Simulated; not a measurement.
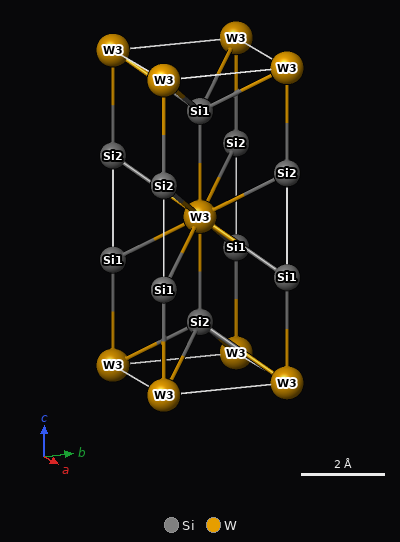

The input geometry (ball-and-stick view of the cell 2 times as large as that of the calculation, set on its symmetry axes, seen slightly off an axis; atoms are numbered from 1 in the order of the input).

# Geometry relaxation of WSi2

The run: geometry relaxation of WSi2 (I4/mmm, 3 atoms in the cell). Method and program: DFT PBEsol, scalar-relativistic, plane waves, PAW, no spin polarisation.

The structure derives from an entry of the Crystallography Open Database. It belongs to a series of runs on one base structure; here: the database's cell, atoms relaxed. Figures and captions count atoms from 1; the log counts them from 0 in places.

### Input file
```yaml
crystal:
  lattice:
    - [-1.6069, 1.6069, 3.91495]
    - [1.6069, -1.6069, 3.91495]
    - [1.6069, 1.6069, -3.91495]
  atoms:
    - { symbol: Si, position: [0.3347, 0.3347, 0.0] }
    - { symbol: Si, position: [0.6653, 0.6653, 0.0] }
    - { symbol: W, position: [0.0, 0.0, 0.0] }
basis:
  ecutwfc: 420
kpoints:
  mp_grid: { grid: [18, 18, 18] }
hamiltonian:
  xc: pbesol
scf:
  occupations: { method: gaussian, width: 0.1 }
output:
  forces: true
  stress: true
  eigenvalues: true
  write_density: true
  write_potential: true
  elf: true
  volumetric_format: npy
relax:
  adjacent_minimum: "off"
  f_tol: 0.01
  max_steps: 40
```

Run as:
```bash
dft run input.yaml --threads 1 --pin off --max-ram 2560MiB --backend cpu --events-out ev --progress --plain --runs-dir out
```

### Output
```
Warning: output.stress: scf.convergence.dr2_threshold = 1e-7 eV (the SCF's general default) is looser than the 3e-10 eV advised for a printed stress (1e-10 eV for each atom of the cell: 3). What an SCF threshold leaves in a stress goes as its square root, and in the free energy as the threshold itself, and one threshold admits the most on a small cell: of the crystals measured, under no hybrid functional and no lock of the moments, on runs that ended without the residual-converged pass, on stresses that held no estimate of that error, the worst erred by over 100 MPa in a component at 1e-7 eV an atom and by under 5 at 1e-10. Every solve of this run answers to scf.convergence.dr2_threshold, and the tensor of one is reported: a single SCF on the reported geometry and on this run's grids (its basis.xc_grid and basis.ecutrho_ratio typed), with scf.convergence.dr2_threshold at 3e-10 eV or tighter, prints it and tightens no other solve. Else set scf.convergence.dr2_threshold to 3e-10 eV or tighter. The threshold is an SCF's pass mark: one that does not reach it within its budget of iterations ends unconverged, or closes short of it on a stop that the run arms, and scf.convergence.dr2_threshold's page says what that costs each kind of run
Engine: dft, x86_64-unknown-linux-gnu
Pseudopotentials: kind: paw
Pseudopotential: Si, paw, valence charge 4, recommended cutoff 420 eV (normal), Si.paw
Pseudopotential: W, paw, valence charge 14, recommended cutoff 420 eV (normal), W.paw
Functional definition: PBEsol
  exchange = pbesol_x
  correlation = pbesol_c
Crystal: 3 atoms, lattice volume = 40.436 Å³
Basis set: ecut = 420 eV, 793 PW (Γ), exchange–correlation on 64×64×64 points (8 copies of the dense FFT grid, shifted against one another)
Bands: 15, of which v1, the nominal top of the filled ones, is band 11 counted from 1 (10 counted from 0)
Symmetry: 16 space group operations
Space group: I4/mmm (ITA 139), of the structure as read, at distance tolerance 3.4e-5 Å
k-points: 480 of 5832
Non-local potential: Si, projectors of the file, l = 0: 2, l = 1: 2, l = 2: 2
Non-local potential: W, projectors of the file, l = 0: 3, l = 1: 2, l = 2: 2, l = 3: 1
PAW form: soft (Blöchl's): semilocal exchange-correlation on the pseudo side does not see the compensation charge
PAW frozen core: Si, regenerated for the run's functional, and the local potential with it (the file was generated under x = pbe(κ = 0.804, μ = 0.2195149727645171), c = pbe(β = 0.06672455060314922))
PAW frozen core: W, regenerated for the run's functional, and the local potential with it (the file was generated under x = pbe(κ = 0.804, μ = 0.2195149727645171), c = pbe(β = 0.06672455060314922))
PAW one-centre angular grid: Si, 110 points (default); XC on 64 Gauss nodes
PAW one-centre angular grid: W, 590 points (default); XC on 64 Gauss nodes
Initial density: superposition of atomic densities (neutral atoms: chi_scale 0, normalization atom), corrected by the library's trained network
Initial wavefunctions: pseudopotential atomic-orbital guess
Functional: x = pbesol(κ = 0.804, μ = 0.12345679012345678), c = pbesol(β = 0.046)
SCF iter   1: F=—  HF=-11500.896021 eV  |F-HF|=—  |Δ(HF+E_count)|=         —  Δρ=4.45e-3  dr2=6.74e-3  ethr=1.77e-3  ⟨swp⟩=5.0  Hψ=41584  notcnv=0
preconditioner: auto → Kerker (q_TF=auto, 2.465 Å⁻¹)  [metal: Δε(μ)=0.071 eV  Ē_g=8.107 eV  σ=0.100 eV  W_gap=0.38  n_scr=10 (ndim 8)  ℏωp=21.8 eV  f_vac=0.000  D(μ)=0.18/eV (n_scr^D=0)]
SCF iter   2: F=—  HF=-11500.895037 eV  |F-HF|=—  |Δ(HF+E_count)|=   9.85e-4  Δρ=2.29e-3  dr2=1.08e-3  ethr=3.07e-5  ⟨swp⟩=1.0  Hψ=11041  notcnv=0
SCF iter   3: F=—  HF=-11500.894964 eV  |F-HF|=—  |Δ(HF+E_count)|=   7.25e-5  Δρ=6.17e-4  dr2=8.77e-5  ethr=4.92e-6  ⟨swp⟩=1.9  Hψ=9860  notcnv=0
iter 4 did not close the SCF: its close was put off for the readings that it lacked (scf_convergence_deferred on its scf_iter line)
SCF iter   4: F=-11500.894950 eV  HF=-11500.894950 eV  |F-HF|=5.95e-7  |Δ(HF+E_count)|=   1.39e-5  Δρ=6.20e-5  dr2=1.38e-6  ethr=3.99e-7  ⟨swp⟩=2.6  Hψ=10698  notcnv=0
iter 5 did not close the SCF: its close was put off for the readings that it lacked (scf_convergence_deferred on its scf_iter line)
SCF iter   5: F=-11500.894950 eV  HF=-11500.894950 eV  |F-HF|=1.01e-8  |Δ(HF+E_count)|=   3.01e-7  Δρ=8.93e-6  dr2=2.95e-8  ethr=6.29e-9  ⟨swp⟩=2.4  Hψ=10219  notcnv=0
SCF iter   6: F=-11500.894950 eV  HF=-11500.894950 eV  |F-HF|=8.31e-10  |Δ(HF+E_count)|=   4.23e-9  Δρ=1.56e-6  dr2=1.31e-9  ethr=1.34e-10  ⟨swp⟩=5.7  Hψ=39761  notcnv=0
the search or the solves at the SCF's close seem to have found levels that the self-consistency loop had missed (the run counts 1). By its estimate they hold under 1e-12 electrons; where the run keeps them, the occupations were computed again with them
SCF 1 converged in 6 iterations: F = -11500.894950 eV  dr2 = 1.31e-9
  greatest PAW one-centre occupation: 1.000 electrons in one spin orbital (limit 2), on the W atom at site 2 (counted from 0), in its partial waves of l = 0
relax step   1: F+E_penalty+E_count = -11500.89495002 eV  Δ(F+E_penalty+E_count) = +0.000e0 eV  max|allowed force component| = 6.890e-3 eV/Å  Δτ_max = 0.0000 Å  (6 SCF iters, dr2 threshold 2.50e-6 eV, accepted)
Initial density: handed on by an earlier stage of this run
Initial wavefunctions: those handed on with the density
iter 1 solved again at ethr=6.63e-12 eV; its pass at ethr=3.10e-3 eV (dr2=1.46e-9 eV) is discarded
SCF iter   1: F=—  HF=-11500.894952 eV  |F-HF|=—  |Δ(HF+E_count)|=         —  Δρ=1.66e-6  dr2=1.48e-9  ethr=6.63e-12  ⟨swp⟩=1.0  Hψ=26225  notcnv=0
preconditioner: auto → Kerker (q_TF=auto, 2.465 Å⁻¹)  [metal: Δε(μ)=0.071 eV  Ē_g=8.114 eV  σ=0.100 eV  W_gap=0.38  n_scr=10 (ndim 8)  ℏωp=21.8 eV  f_vac=0.000  D(μ)=0.18/eV (n_scr^D=0)]
SCF iter   2: F=-11500.894950 eV  HF=-11500.894950 eV  |F-HF|=6.18e-11  |Δ(HF+E_count)|=   1.63e-6  Δρ=8.39e-7  dr2=2.29e-10  ethr=6.63e-12  ⟨swp⟩=7.0  Hψ=34305  notcnv=0
SCF 2 converged in 2 iterations: F = -11500.894950 eV  dr2 = 2.29e-10
relax step   2: F+E_penalty+E_count = -11500.89495002 eV  Δ(F+E_penalty+E_count) = -5.857e-10 eV  max|allowed force component| = 6.884e-3 eV/Å  Δτ_max = 0.0000 Å  (2 SCF iters, accepted)
SCF converged after 2 iterations
Free energy (F): -11500.894950 eV
Harris-Foulkes:  -11500.894950 eV  (|F-HF|=6.18e-11)
Internal energy: -11500.894065 eV  (E = F + TS)
E sigma→0 (E₀):  -11500.894508 eV
Entropy (-TS):   -0.000885 eV (-0.295 meV/atom)
Fermi energy:    16.633892 eV
--- Per-component energies (eV) ---
  E_band       = -82.346834
  E_kinetic    = 541.556117
  E_local      = -950.095414  (includes V_loc(G=0)·N_el)
  E_nonlocal   = 53.462571
  E_hartree    = 372.176228
  E_xc         = -379.532459
  E_vxc        = -338.844431  (∫ρ·V_xc dr)
  E_paw        = -9434.263327  (= ΣΔE_a)
  E_vpaw       = -132.778298  (= ΣTr[D̂ρ^β])
  E_aug_tail   = -0.000069  (compensation charges beyond the density's cutoff)
  E_ewald      = -1704.482625
  E_core_change = 0.284913  (= ΣΔE_core)
  E_smearing   = -0.000885  (= −TS)
  E_closure    = 0.000000  (closes the sum)
  Σ components = -11500.894950   (vs F -11500.894950, Δ=0.00e0)
--- Forces (eV/Å), atoms counted from 1 ---
  atom   1  Si     0.00000000    -0.00000000    -0.00688400
  atom   2  Si     0.00000000    -0.00000000     0.00688400
  atom   3  W      0.00000000     0.00000000     0.00000000
  max |Σ_I F_I| component: 6.94e-17 eV/Å
--- Stress (GPa, compression-positive) ---
       -2.130835       0.000000      -0.000000
        0.000000      -2.130835       0.000000
       -0.000000       0.000000      -1.669631
  P = ⅓ Tr σ = -1.9771 GPa (-19.771 kbar)
--- Band table (eV; the first three rows and the last of 480) ---
  k-point 0: bands = ["-57.1123", "-21.4115", "-21.3857", "-21.3857", "2.5722", "9.7791", "12.9194", "13.2796", "13.7957", "13.7957", "17.2420", "19.4008", "19.5500", "19.7233", "19.7233"]
  k-point 1: bands = ["-57.1118", "-21.4102", "-21.3922", "-21.3914", "2.6727", "9.8710", "12.5568", "13.3026", "13.5331", "14.1769", "16.7295", "19.2465", "19.7981", "19.8185", "19.8595"]
  k-point 2: bands = ["-57.1105", "-21.4106", "-21.4078", "-21.4066", "2.9696", "10.1313", "12.0293", "12.9071", "13.3756", "14.6947", "15.6199", "19.0346", "19.9946", "20.0254", "20.4823"]
  k-point 479: bands = ["-57.1121", "-21.4288", "-21.3869", "-21.3869", "4.8518", "5.6129", "12.7620", "14.0469", "15.8144", "15.8144", "16.1287", "16.1287", "17.4189", "21.1547", "21.5126"]
--- Relaxed structure (2 steps of the walk, 2 accepted, 0 SCFs on fresh bases) ---
  F+E_penalty+E_count = -11500.89495002 eV   max|allowed force component| = 6.884e-3 eV/Å
  atoms:
    - { symbol: Si, position: [0.33470000000000005, 0.33470000000000005, 0.0] }
    - { symbol: Si, position: [0.6653000000000001, 0.6653000000000001, 0.0] }
    - { symbol: W, position: [0.0, 0.0, 0.0] }
```

### Trajectory as extended XYZ (Å, eV, eV/Å), 2 frames, from step=1 to step=2
```
3
Lattice="-1.6069 1.6069 3.9150 1.6069 -1.6069 3.9150 1.6069 1.6069 -3.9150" Properties=species:S:1:pos:R:3:forces:R:3 step=1 energy=-11500.89495
Si    0.0000    0.0000    2.6207    0.0000   0.0000  -0.0069
Si    0.0000    0.0000    5.2092    0.0000   0.0000   0.0069
W     0.0000    0.0000    0.0000    0.0000   0.0000   0.0000
3
Lattice="-1.6069 1.6069 3.9150 1.6069 -1.6069 3.9150 1.6069 1.6069 -3.9150" Properties=species:S:1:pos:R:3:forces:R:3 step=2 energy=-11500.89495
Si    0.0000    0.0000    2.6207    0.0000   0.0000  -0.0069
Si    0.0000    0.0000    5.2092    0.0000   0.0000   0.0069
W     0.0000    0.0000    0.0000    0.0000   0.0000   0.0000
```

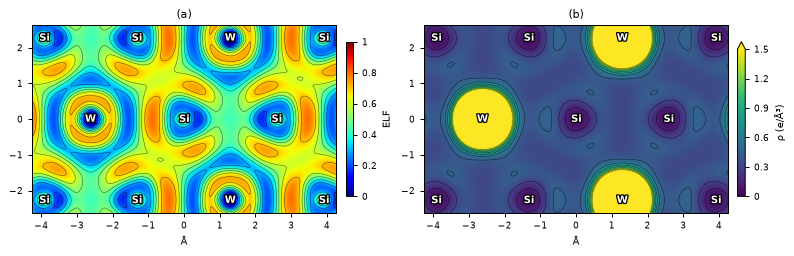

(a) electron localisation function; (b) valence charge density (pseudo) on the (11̄0) plane of the conventional cell. Si–W (2.62 Å): the density is about 0.43 e/Å³ at the midpoint; the ELF is about 0.45 at the midpoint. Away from the nuclei the density in this plane falls to 0.32 e/Å³ at its lowest. The strong features right at W lie inside the PAW spheres (semicore, d or f shells) and say nothing about bonding. Core electrons are frozen (PAW), so the fields are smoothed inside the atomic spheres.

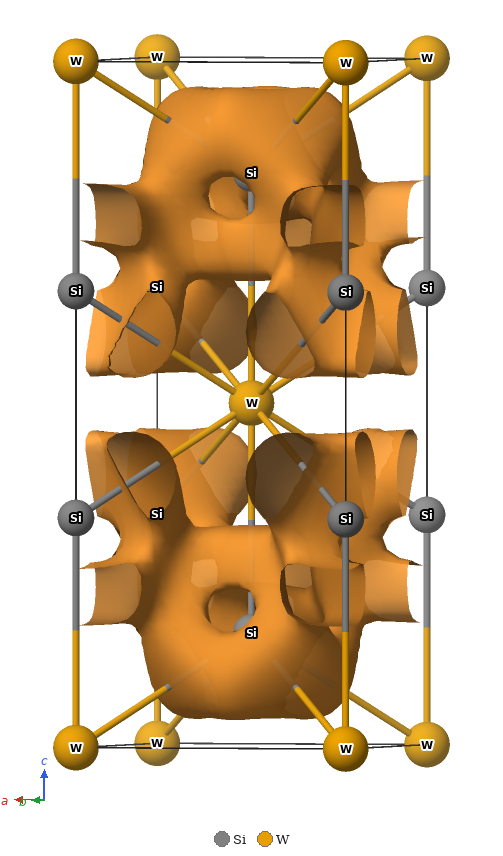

Isosurface of the ELF at 0.55 (orange), seen at an oblique angle. Core shells and regions of very low density are left out. Sticks mark near contacts. The outline is the cell set on symmetry axes. Profiles from the grid: Si–W (2.62 Å): the ELF is about 0.45 at the midpoint.

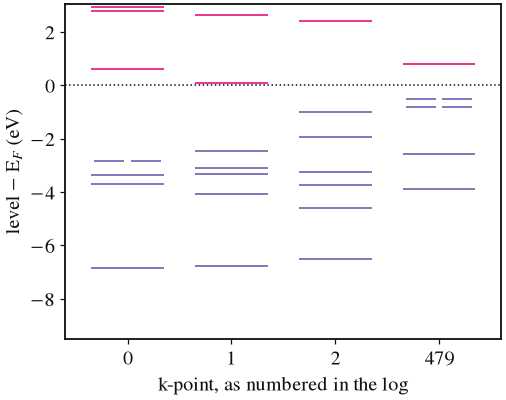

Kohn–Sham levels near the Fermi level (dotted) at the few k-points that the log prints; levels within 0.02 eV of each other stand side by side. The system is metallic on the full mesh.

### Results in brief

```csv
quantity,value
outcome,converged
space group (tolerance 0.01 Å),I4/mmm (139)
electrons treated,22
free energy,−11500.8950 eV
Fermi energy,16.634 eV
gap on the k-point mesh,none (metallic)
pressure,−1.98 GPa
final volume,40.44 Å³
largest force (length of the vector) at the end,0.007 eV/Å
final cell,"a = 4.527 Å, b = 4.527 Å, c = 4.527 Å, α = 138.42°, β = 138.42°, γ = 60.27°"
hardware,"1 thread of INTEL XEON PLATINUM @ 2.10GHz (Emerald Rapids), 24 GiB of memory available, shared host"
wall time,20 s
peak memory,0.62 GiB
```

### Remarks

Warnings of the run: the SCF threshold is looser than advised for the printed stress. Spin–orbit coupling is left out, which matters for W.
